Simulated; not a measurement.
ScAl (interface cell)

Input file:

```
crystal:
  lattice:
    - [4.7787682184, 0.0, 0.0]
    - [-2.3893841092, 7.1681523276, 0.0]
    - [0.0, 0.0, 20.5745964778]
  atoms:
    - { symbol: Sc, position: [0.6111111111, 0.2222222222, 0.0135768828] }
    - { symbol: Sc, position: [0.8333333333, 0.6666666667, 0.0683223779] }
    - { symbol: Sc, position: [0.0555555556, 0.1111111111, 0.123067873] }
    - { symbol: Sc, position: [0.2777777778, 0.5555555556, 0.1778133681] }
    - { symbol: Sc, position: [0.5, 0.0, 0.2325588633] }
    - { symbol: Sc, position: [0.7222222222, 0.4444444444, 0.2873043584] }
    - { symbol: Sc, position: [0.9444444444, 0.8888888889, 0.3420498535] }
    - { symbol: Sc, position: [0.1666666667, 0.3333333333, 0.3967953486] }
    - { symbol: Sc, position: [0.3888888889, 0.7777777778, 0.4515408437] }
    - { symbol: Al, position: [0.2222222222, 0.4444444444, 0.0409496303] }
    - { symbol: Al, position: [0.4444444444, 0.8888888889, 0.0956951255] }
    - { symbol: Al, position: [0.6666666667, 0.3333333333, 0.1504406206] }
    - { symbol: Al, position: [0.8888888889, 0.7777777778, 0.2051861157] }
    - { symbol: Al, position: [0.1111111111, 0.2222222222, 0.2599316108] }
    - { symbol: Al, position: [0.3333333333, 0.6666666667, 0.3146771059] }
    - { symbol: Al, position: [0.5555555556, 0.1111111111, 0.369422601] }
    - { symbol: Al, position: [0.7777777778, 0.5555555556, 0.4241680962] }
    - { symbol: Al, position: [0.0, 0.0, 0.4789135913] }
    - { symbol: Sc, position: [0.6111111111, 0.7222222222, 0.9791325733] }
    - { symbol: Sc, position: [0.8333333333, 0.1666666667, 0.9243870781] }
    - { symbol: Sc, position: [0.0555555556, 0.6111111111, 0.869641583] }
    - { symbol: Sc, position: [0.2777777778, 0.0555555556, 0.8148960879] }
    - { symbol: Sc, position: [0.5, 0.5, 0.7601505928] }
    - { symbol: Sc, position: [0.7222222222, 0.9444444444, 0.7054050977] }
    - { symbol: Sc, position: [0.9444444444, 0.3888888889, 0.6506596026] }
    - { symbol: Sc, position: [0.1666666667, 0.8333333333, 0.5959141074] }
    - { symbol: Sc, position: [0.3888888889, 0.2777777778, 0.5411686123] }
    - { symbol: Al, position: [0.2222222222, 0.9444444444, 0.9517598257] }
    - { symbol: Al, position: [0.4444444444, 0.3888888889, 0.8970143306] }
    - { symbol: Al, position: [0.6666666667, 0.8333333333, 0.8422688355] }
    - { symbol: Al, position: [0.8888888889, 0.2777777778, 0.7875233403] }
    - { symbol: Al, position: [0.1111111111, 0.7222222222, 0.7327778452] }
    - { symbol: Al, position: [0.3333333333, 0.1666666667, 0.6780323501] }
    - { symbol: Al, position: [0.5555555556, 0.6111111111, 0.623286855] }
    - { symbol: Al, position: [0.7777777778, 0.0555555556, 0.5685413599] }
    - { symbol: Al, position: [0.0, 0.5, 0.5137958648] }
basis:
  ecutwfc: 420
kpoints:
  mp_grid: { grid: [8, 8, 2] }
hamiltonian:
  xc: pbe
scf:
  occupations: { method: gaussian, width: 0.1 }
output:
  forces: true
  stress: true
  eigenvalues: true
  populations: true
  write_density: true
  write_potential: true
  elf: true
  volumetric_format: npy
relax:
  adjacent_minimum: "off"
  f_tol: 0.02
  max_steps: 60
  cell: { fix: [a, b, alpha, beta, gamma], stress_tol: 0.1 }
```

Launched as:

```sh
dft run input.yaml --threads 4 --pin off --max-ram 11264MiB --backend cpu --events-out ev --progress --plain --runs-dir out
```

The fields are those of the run's last geometry, not of the input's.

Method: DFT PBE, scalar-relativistic, plane waves, PAW.

Core electrons are frozen (PAW), and the valence fields are smoothed inside the atomic spheres.

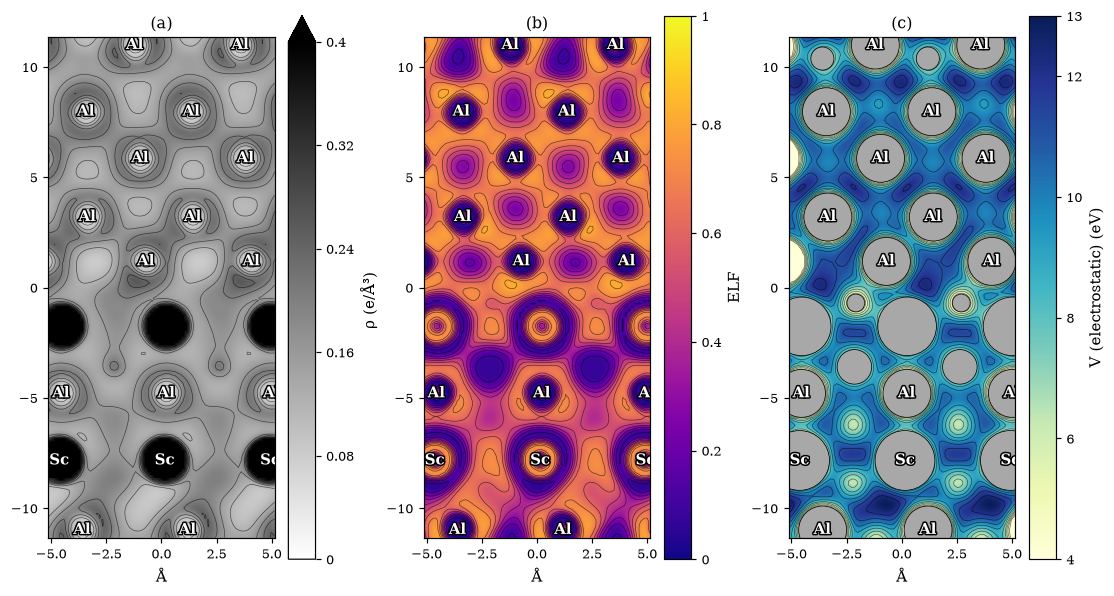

Figure 1. (a) valence pseudo-density; (b) ELF; (c) electrostatic potential (local pseudopotential plus Hartree) felt by an electron on the (011) plane of the calculation cell. Grey discs cover the atomic cores in the potential map.

Interpret the plot.

Atoms in the plane: Al and Sc. Atoms just off the plane (Sc, 0.3 Å away) can leave unmarked features too. Between the atoms the lowest density in this plane is 0.08 e/Å³. The features right at Sc lie inside the PAW spheres, where the map follows smoothed inner orbitals and isn't to be read closely. Outside the cores the potential energy rises away from the atoms and is highest about 2.2 Å from the nearest atoms; its zero is arbitrary.

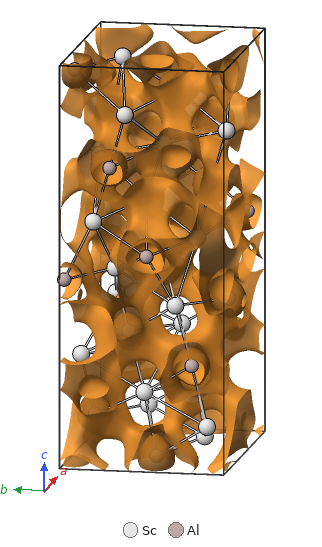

Figure 2. Isosurface of the ELF at 0.55 (orange), seen at an oblique angle. Only the valence region is drawn (cores and ρ < 0.01 e/Å³ removed). Sticks mark near contacts.

What do the ELF domains correspond to?

At this value the surface marks out one network that runs through the whole crystal, counted in one cell of 36 atoms. Regions shared between cells count once. Along the contacts the grid gives the following. Al–Al (2.62 Å): the ELF peaks at about 0.85 between the atoms. Sc–Al (2.73 Å): the ELF peaks at about 0.60 in the valence shell of Al, 1.0 Å from its nucleus, and is about 0.30 at the midpoint (no localised pair shows between them).

Does the calculation make it a metal, or give it a gap?

It is gapless in this calculation (a metal or semimetal).

Timing: the PBE cell relaxation behind this (36 atoms in its input) took 25 min of wall time on 4 threads of Intel Xeon Platinum 8488C (Sapphire Rapids), with a peak memory of 6.3 GiB. The host was shared with other jobs. The program was a development build.
